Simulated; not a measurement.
# Infrared lines of MgS

MgS, cubic, space group F4̄3m (No. 216), a = 5.596 Å. Zone-centre modes computed with LDA by linear response (a plane-wave cutoff of 1034 eV and 8 × 8 × 8 k-points). Each line is drawn with a width of 10 cm⁻¹, chosen for the plot; the lines are those of transverse modes, and the longitudinal ones of polar modes lie higher.

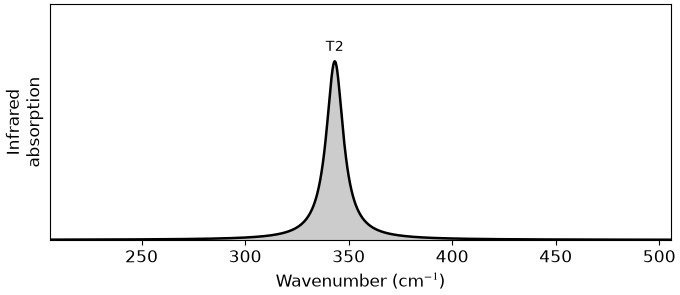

With two atoms in the primitive cell there are 3 optical modes. The two transverse ones lie at 343.3 cm⁻¹; the longitudinal one is lifted by its electric field. The vibrations raise the dielectric constant from 4.20 (electrons alone) to 6.62. By the Lyddane–Sachs–Teller relation the longitudinal partner of the single infrared mode then lies at 431 cm⁻¹.

This is not the usual form of MgS, which has the space group Fm3̄m.

Cost of the run (DFPT phonons, LDA, MgS, 2 atoms, k-mesh 8×8×8, cutoff 1034 eV): 28 s of wall time on 4 threads of Arm Neoverse V1, shared host.
